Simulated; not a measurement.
# Counting the atoms in a cell of SnO₂

SnO₂ (space group I4₁/amd, No. 141); a = 4.011 Å and c = 10.244 Å. Cell and atoms were relaxed with PBEsol.

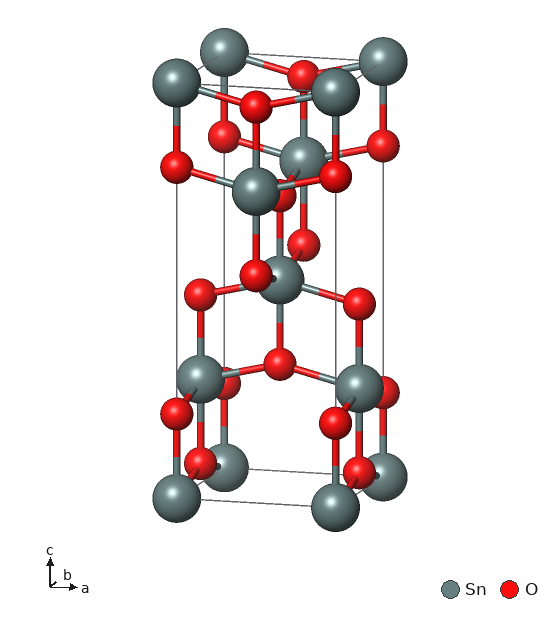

The picture shows more atoms than one cell owns: a corner is shared by eight cells, an edge by four and a face by two. That gives:

| element | place | drawn | share of each | atoms |
| --- | --- | --- | --- | --- |
| Sn | at a corner | 8 | 1/8 | 1 |
| Sn | on a face | 4 | 1/2 | 2 |
| Sn | inside | 1 | 1 | 1 |
| O | on an edge | 8 | 1/4 | 2 |
| O | on a face | 8 | 1/2 | 4 |
| O | inside | 2 | 1 | 2 |

So the cell holds 4 Sn and 8 O, which is four formula units of SnO₂.

Its volume is 164.83 Å³ and the atoms in it weigh 602.83 u, so the density is 602.83 × 1.6605 / 164.83 = 6.07 g/cm³.

SnO₂ normally takes another structure (P4₂/mnm).

The run (cell relaxation, PBEsol, SnO2, 6 atoms, k-mesh 8×8×8, cutoff 600 eV) took 18 s on 4 threads of Arm Neoverse V1, shared host.
